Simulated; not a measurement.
# How the magnetic order of FeO melts

FeO, monoclinic, space group C2/m (No. 12), a = 5.365 Å, b = 3.049 Å, c = 5.275 Å and β = 92.5°. Classical Heisenberg spins (512 of them), simulated by Monte Carlo with exchange couplings computed with LDA with a Hubbard term (U − J = 5.8 eV on Fe, a chosen value on which the result depends).

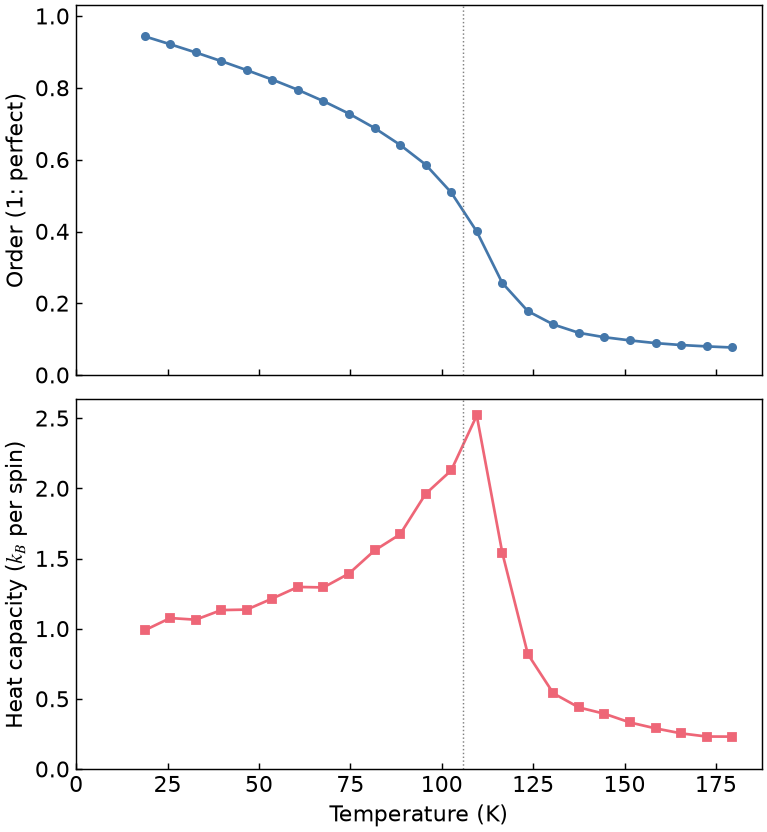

The heat capacity peaks near 106 K, where the antiferromagnetic order breaks down; the grid of temperatures makes this uncertain by some 7 K. Mean-field theory with the same couplings puts the transition at 155 K, about 50 % higher, because it leaves out the fluctuations of neighbouring spins. Couplings and temperature belong to the order that was computed; the real material may order differently. Above the peak a little order remains because the simulated piece of crystal is finite, and the scatter of the points is statistical. Towards low temperature the heat capacity tends to one k_B per spin, not to zero: the spins are classical vectors.

The structure is taken as given: this run doesn't tell whether it is the form that the compound takes at room conditions.

The run (SCF, exchange couplings and bands, from a saved state, LDA+U, spin-polarised, FeO, 4 atoms, k-mesh 8×8×4, cutoff 420 eV) took 3.6 min on 2 threads of Arm Neoverse V2, shared host. The earlier runs whose files it reads are not counted.
